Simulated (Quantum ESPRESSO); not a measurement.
# Carriers in RbBr

Wanted: the gap, valleys, effective masses and constant-relaxation-time transport of RbBr.

Main program and level: Quantum ESPRESSO 7.5; DFT LDA, scalar-relativistic, plane waves, PseudoDojo stringent norm-conserving pseudopotentials.

**1. Set-up**

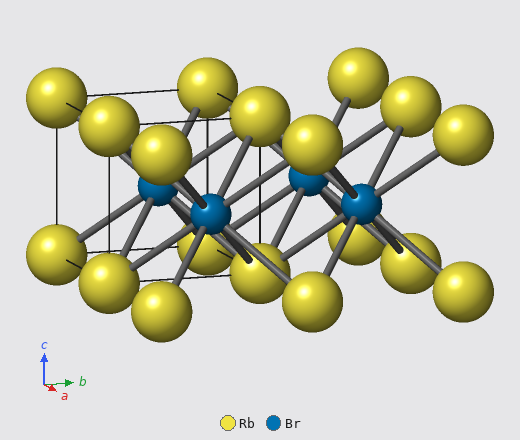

The cell as given, slightly off an axis (rubidium yellow, bromine blue). 2×2×1 cells are drawn. Some periodic images of atoms are drawn too.

**2. A first look on a coarse mesh**

A cheap first run: it tells metal from semiconductor and sets the mesh and the occupations of what follows.

probe.in

```
 &control
    calculation='scf',
    prefix='x',
    outdir='./tmp',
    pseudo_dir='./pseudo',
    tprnfor=.true.,
    tstress=.true.,
    verbosity='high',
 /
 &system
    ibrav=0,
    nat=2,
    ntyp=2,
    ecutwfc=76.0,
    occupations='smearing',
    smearing='gaussian',
    degauss=0.01,
 /
 &electrons
    conv_thr=1.0d-07,
    mixing_beta=0.7,
    electron_maxstep=100,
 /
ATOMIC_SPECIES
 Rb     85.4678  Rb.upf
 Br     79.9040  Br.upf
CELL_PARAMETERS angstrom
     4.126077000    0.000000000    0.000000000
     0.000000000    4.126077000    0.000000000
     0.000000000    0.000000000    4.126077000
ATOMIC_POSITIONS crystal
 Rb     0.000000000   0.000000000   0.000000000
 Br     0.500000000   0.500000000   0.500000000
K_POINTS automatic
 4 4 4 0 0 0
```

Run with:

```
> OMP_NUM_THREADS=1 mpirun -n 4 pw.x -nk 4 -in probe.in > probe.out
```

The log of the run:

```text
Program PWSCF v.7.5

     This program is part of the open-source Quantum ESPRESSO suite
     for quantum simulation of materials; please cite
         "P. Giannozzi et al., J. Phys.:Condens. Matter 21 395502 (2009);
         "P. Giannozzi et al., J. Phys.:Condens. Matter 29 465901 (2017);
         "P. Giannozzi et al., J. Chem. Phys. 152 154105 (2020);
     in publications or presentations arising from this work. More details at

     Message from routine setup:
     using ibrav=0 with symmetry is DISCOURAGED, use correct ibrav instead

     G-vector sticks info
     --------------------
     sticks:   dense  smooth     PW     G-vecs:    dense   smooth      PW
     Sum        1481    1481    429                42499    42499    6667

     Using Slab Decomposition

     bravais-lattice index     =            0
     lattice parameter (alat)  =       7.7972  a.u.
     unit-cell volume          =     474.0330 (a.u.)^3
     number of atoms/cell      =            2
     number of atomic types    =            2
     number of electrons       =        26.00
     number of Kohn-Sham states=           17
     kinetic-energy cutoff     =      76.0000  Ry
     charge density cutoff     =     304.0000  Ry
     scf convergence threshold =      1.0E-07
     mixing beta               =       0.7000
     number of iterations used =            8  plain     mixing
     Exchange-correlation= SLA  PW   NOGX NOGC
                           (   1   4   0   0   0   0   0)

     celldm(1)=   7.797155  celldm(2)=   0.000000  celldm(3)=   0.000000
     celldm(4)=   0.000000  celldm(5)=   0.000000  celldm(6)=   0.000000

     crystal axes: (cart. coord. in units of alat)
               a(1) = (   1.000000   0.000000   0.000000 )
               a(2) = (   0.000000   1.000000   0.000000 )
               a(3) = (   0.000000   0.000000   1.000000 )

     reciprocal axes: (cart. coord. in units 2 pi/alat)
               b(1) = (  1.000000  0.000000  0.000000 )
               b(2) = (  0.000000  1.000000  0.000000 )
               b(3) = (  0.000000  0.000000  1.000000 )

     PseudoPot. # 1 for Rb read from file:
     ./pseudo/Rb.upf
     Pseudo is Norm-conserving + core correction, Zval =  9.0
     Using radial grid of 2226 points,  6 beta functions with:
                l(1) =   0
                l(2) =   0
                l(3) =   1
                l(4) =   1
                l(5) =   2
                l(6) =   2

     PseudoPot. # 2 for Br read from file:
     ./pseudo/Br.upf
     Pseudo is Norm-conserving + core correction, Zval = 17.0
     Using radial grid of 1084 points,  6 beta functions with:
                l(1) =   0
                l(2) =   0
                l(3) =   1
                l(4) =   1
                l(5) =   2
                l(6) =   2

     atomic species   valence    mass     pseudopotential
     Rb                9.00    85.46780     Rb( 1.00)
     Br               17.00    79.90400     Br( 1.00)

     48 Sym. Ops., with inversion, found

                                    s                        frac. trans.

      isym =  1     identity

 cryst.   s( 1) = (     1          0          0      )
                  (     0          1          0      )
                  (     0          0          1      )

 cart.    s( 1) = (  1.0000000  0.0000000  0.0000000 )
                  (  0.0000000  1.0000000  0.0000000 )
                  (  0.0000000  0.0000000  1.0000000 )

      isym =  2     180 deg rotation - cart. axis [0,0,1]

 cryst.   s( 2) = (    -1          0          0      )
                  (     0         -1          0      )
                  (     0          0          1      )

 cart.    s( 2) = ( -1.0000000  0.0000000  0.0000000 )
                  (  0.0000000 -1.0000000  0.0000000 )
                  (  0.0000000  0.0000000  1.0000000 )

      isym =  3     180 deg rotation - cart. axis [0,1,0]

 cryst.   s( 3) = (    -1          0          0      )
                  (     0          1          0      )
                  (     0          0         -1      )

 cart.    s( 3) = ( -1.0000000  0.0000000  0.0000000 )
                  (  0.0000000  1.0000000  0.0000000 )
                  (  0.0000000  0.0000000 -1.0000000 )

      isym =  4     180 deg rotation - cart. axis [1,0,0]

 cryst.   s( 4) = (     1          0          0      )
                  (     0         -1          0      )
                  (     0          0         -1      )

 cart.    s( 4) = (  1.0000000  0.0000000  0.0000000 )
                  (  0.0000000 -1.0000000  0.0000000 )
                  (  0.0000000  0.0000000 -1.0000000 )

      isym =  5     180 deg rotation - cart. axis [1,1,0]

 cryst.   s( 5) = (     0          1          0      )
[...]
cart.    s( 5) = (  0.0000000  1.0000000  0.0000000 )
[...]
isym =  6     180 deg rotation - cart. axis [1,-1,0]

 cryst.   s( 6) = (     0         -1          0      )
[...]
cart.    s( 6) = (  0.0000000 -1.0000000  0.0000000 )
[...]
isym =  7      90 deg rotation - cart. axis [0,0,-1]

 cryst.   s( 7) = (     0         -1          0      )
[...]
cart.    s( 7) = (  0.0000000  1.0000000  0.0000000 )
[...]
isym =  8      90 deg rotation - cart. axis [0,0,1]

 cryst.   s( 8) = (     0          1          0      )
[...]
cart.    s( 8) = (  0.0000000 -1.0000000  0.0000000 )
[...]
isym =  9     180 deg rotation - cart. axis [1,0,1]

 cryst.   s( 9) = (     0          0          1      )
[...]
cart.    s( 9) = (  0.0000000  0.0000000  1.0000000 )
[...]
isym = 10     180 deg rotation - cart. axis [-1,0,1]

 cryst.   s(10) = (     0          0         -1      )
[...]
cart.    s(10) = (  0.0000000  0.0000000 -1.0000000 )
[...]
isym = 11      90 deg rotation - cart. axis [0,1,0]

 cryst.   s(11) = (     0          0         -1      )
[...]
cart.    s(11) = (  0.0000000  0.0000000  1.0000000 )
[...]
isym = 12      90 deg rotation - cart. axis [0,-1,0]

 cryst.   s(12) = (     0          0          1      )
[...]
cart.    s(12) = (  0.0000000  0.0000000 -1.0000000 )
[...]
isym = 13     180 deg rotation - cart. axis [0,1,1]

 cryst.   s(13) = (    -1          0          0      )
[...]
cart.    s(13) = ( -1.0000000  0.0000000  0.0000000 )
[...]
48 MiB allocation reported by mallinfo(arena+hblkhd)
------------------
     ethr =  1.22E-09,  avg # of iterations =  2.6

     End of self-consistent calculation

          k = 0.0000 0.0000 0.0000 (  5377 PWs)   bands (ev):

   -55.1844 -55.1844 -55.1844 -55.1832 -55.1832 -21.5376  -9.1955  -5.5122
    -5.5122  -5.5122   3.3397   3.3397   3.3397   7.1677   8.8134   8.8134
    13.3178

     occupation numbers
     1.0000   1.0000   1.0000   1.0000   1.0000   1.0000   1.0000   1.0000
     1.0000   1.0000   1.0000   1.0000   1.0000   0.0000   0.0000   0.0000
     0.0000

          k = 0.0000 0.0000 0.2500 (  5270 PWs)   bands (ev):

   -55.1844 -55.1844 -55.1844 -55.1832 -55.1832 -21.5270  -9.1914  -5.5921
    -5.4871  -5.4871   2.3812   3.3009   3.3009   8.4966   9.2745  10.0310
    13.0834

     occupation numbers
     1.0000   1.0000   1.0000   1.0000   1.0000   1.0000   1.0000   1.0000
     1.0000   1.0000   1.0000   1.0000   1.0000   0.0000   0.0000   0.0000
     0.0000

          k = 0.0000 0.0000-0.5000 (  5294 PWs)   bands (ev):

   -55.1844 -55.1844 -55.1844 -55.1832 -55.1832 -21.5162  -9.1900  -5.6595
    -5.4616  -5.4616   1.6977   3.2595   3.2595  10.1146  10.2653  10.8326
    11.9874

     occupation numbers
     1.0000   1.0000   1.0000   1.0000   1.0000   1.0000   1.0000   1.0000
     1.0000   1.0000   1.0000   1.0000   1.0000   0.0000   0.0000   0.0000
     0.0000

          k = 0.0000 0.2500 0.2500 (  5287 PWs)   bands (ev):

   -55.1844 -55.1844 -55.1844 -55.1832 -55.1832 -21.5167  -9.1456  -5.6794
    -5.5658  -5.4657   2.3990   2.7965   3.3381   9.0739   9.7143  10.8341
    12.0904

     occupation numbers
     1.0000   1.0000   1.0000   1.0000   1.0000   1.0000   1.0000   1.0000
     1.0000   1.0000   1.0000   1.0000   1.0000   0.0000   0.0000   0.0000
     0.0000

          k = 0.0000 0.2500-0.5000 (  5320 PWs)   bands (ev):

[...]
12.0608

     occupation numbers
[...]
0.0000

          k = 0.0000-0.5000-0.5000 (  5280 PWs)   bands (ev):

[...]
11.2862

     occupation numbers
[...]
0.0000

          k = 0.2500 0.2500 0.2500 (  5286 PWs)   bands (ev):

[...]
11.2356

     occupation numbers
[...]
0.0000

          k = 0.2500 0.2500-0.5000 (  5302 PWs)   bands (ev):

[...]
12.2248

     occupation numbers
[...]
0.0000

          k = 0.2500-0.5000-0.5000 (  5292 PWs)   bands (ev):

   -55.1844 -55.1844 -55.1844 -55.1832 -55.1831 -21.4873  -8.9516  -5.7966
    -5.7966  -5.5927   2.2673   2.2673   2.7154   9.6385  11.0318  11.2590
    11.2590

     occupation numbers
     1.0000   1.0000   1.0000   1.0000   1.0000   1.0000   1.0000   1.0000
     1.0000   1.0000   1.0000   1.0000   1.0000   0.0000   0.0000   0.0000
     0.0000

          k =-0.5000-0.5000-0.5000 (  5400 PWs)   bands (ev):

   -55.1844 -55.1844 -55.1844 -55.1832 -55.1832 -21.4780  -8.8975  -5.7508
    -5.7508  -5.7508   2.1144   2.1144   2.1144  11.4424  11.4424  11.4424
    12.6693

     occupation numbers
     1.0000   1.0000   1.0000   1.0000   1.0000   1.0000   1.0000   1.0000
     1.0000   1.0000   1.0000   1.0000   1.0000   0.0000   0.0000   0.0000
     0.0000

     the Fermi energy is     5.7755 ev

!    total energy              =    -334.36658147 Ry
     estimated scf accuracy    <       0.00000007 Ry
     smearing contrib. (-TS)   =      -0.00000000 Ry
     internal energy E=F+TS    =    -334.36658147 Ry

     The total energy is F=E-TS. E is the sum of the following terms:
     one-electron contribution =    -201.58761478 Ry
     hartree contribution      =     100.88271753 Ry
     xc contribution           =     -67.55078976 Ry
     ewald contribution        =    -166.11089446 Ry

     convergence has been achieved in   6 iterations

     Forces acting on atoms (cartesian axes, Ry/au):

     atom    1 type  1   force =     0.00000000    0.00000000    0.00000000
     atom    2 type  2   force =     0.00000000    0.00000000    0.00000000
     The non-local contrib.  to forces
     atom    1 type  1   force =     0.00000000    0.00000000    0.00000000
     atom    2 type  2   force =     0.00000000    0.00000000    0.00000000
     The ionic contribution  to forces
     atom    1 type  1   force =    -0.00000000   -0.00000000   -0.00000000
     atom    2 type  2   force =     0.00000000    0.00000000    0.00000000
     The local contribution  to forces
     atom    1 type  1   force =    -0.00000000   -0.00000000   -0.00000000
     atom    2 type  2   force =     0.00000000    0.00000000    0.00000000
     The core correction contribution to forces
     atom    1 type  1   force =     0.00000000   -0.00000000   -0.00000000
     atom    2 type  2   force =     0.00000000    0.00000000    0.00000000
     The Hubbard contrib.    to forces
     atom    1 type  1   force =     0.00000000    0.00000000    0.00000000
     atom    2 type  2   force =     0.00000000    0.00000000    0.00000000
     The SCF correction term to forces
     atom    1 type  1   force =     0.00000000   -0.00000000   -0.00000000
     atom    2 type  2   force =    -0.00000000   -0.00000000   -0.00000000

     Total force =     0.000000     Total SCF correction =     0.000000

     Computing stress (Cartesian axis) and pressure

          total   stress  (Ry/bohr**3)                   (kbar)     P=      -20.09
  -0.00013658   0.00000000   0.00000000          -20.09        0.00        0.00
   0.00000000  -0.00013658   0.00000000            0.00      -20.09        0.00
   0.00000000   0.00000000  -0.00013658            0.00        0.00      -20.09

     kinetic stress (kbar)  35785.24      0.00      0.00
                                0.00  35785.24      0.00
                                0.00      0.00  35785.24

     local   stress (kbar)  -3850.03      0.00     -0.00
                                0.00  -3850.03     -0.00
                               -0.00     -0.00  -3850.03

     nonloc. stress (kbar) -20354.12      0.00      0.00
                                0.00 -20354.12      0.00
                                0.00      0.00 -20354.12

     hartree stress (kbar)  10435.53      0.00      0.00
                                0.00  10435.53      0.00
                                0.00      0.00  10435.53

     exc-cor stress (kbar)   6526.26      0.00      0.00
                                0.00   6526.26      0.00
                                0.00      0.00   6526.26

     corecor stress (kbar) -11380.10     -0.00      0.00
                               -0.00 -11380.10     -0.00
                                0.00     -0.00 -11380.10

     ewald   stress (kbar) -17182.88     -0.00      0.00
                               -0.00 -17182.88     -0.00
                                0.00     -0.00 -17182.88

     hubbard stress (kbar)      0.00      0.00      0.00
                                0.00      0.00      0.00
                                0.00      0.00      0.00

     DFT-D   stress (kbar)      0.00      0.00      0.00
[...]
XDM     stress (kbar)      0.00      0.00      0.00
[...]
dft-nl  stress (kbar)      0.00      0.00      0.00
                                0.00      0.00      0.00
                                0.00      0.00      0.00

     TS-vdW  stress (kbar)      0.00      0.00      0.00
                                0.00      0.00      0.00
                                0.00      0.00      0.00

     MDB     stress (kbar)      0.00      0.00      0.00
                                0.00      0.00      0.00
                                0.00      0.00      0.00

     3D-RISM stress (kbar)      0.00      0.00      0.00
                                0.00      0.00      0.00
                                0.00      0.00      0.00

     Writing all to output data dir ./tmp/x.save/ :
     XML data file, charge density, pseudopotentials, collected wavefunctions

   JOB DONE.
```

Elapsed: 4.1 s, on 4 MPI ranks of Arm Neoverse V1, shared host; peak memory 0.08 GiB.

A gap read on the k-mesh alone can miss the band edges.

This step gave:

* free energy: -4549.2891 eV
* energy per atom: -2274.6445 eV
* volume per atom: 35.12 Å³
* pressure: -2.009 GPa
* gap on the ground-state mesh: 3.670 eV

The cell starts stretched (-2.0 GPa), and the mesh shows a gap of 3.67 eV.

[end of part 1 of 5]

[Launcher and loader lines and one remark on files are left out of these logs.]

[Logs are printed without paths, hosts, clocks, repeated set-up lines and the standing remarks that a program may print on its own settings, such as how far it seeks lower states.]

[Hosts, paths, dates, database ids (printed as entryN), source tags and the programs' standing remarks are cut or masked in the printed files.]
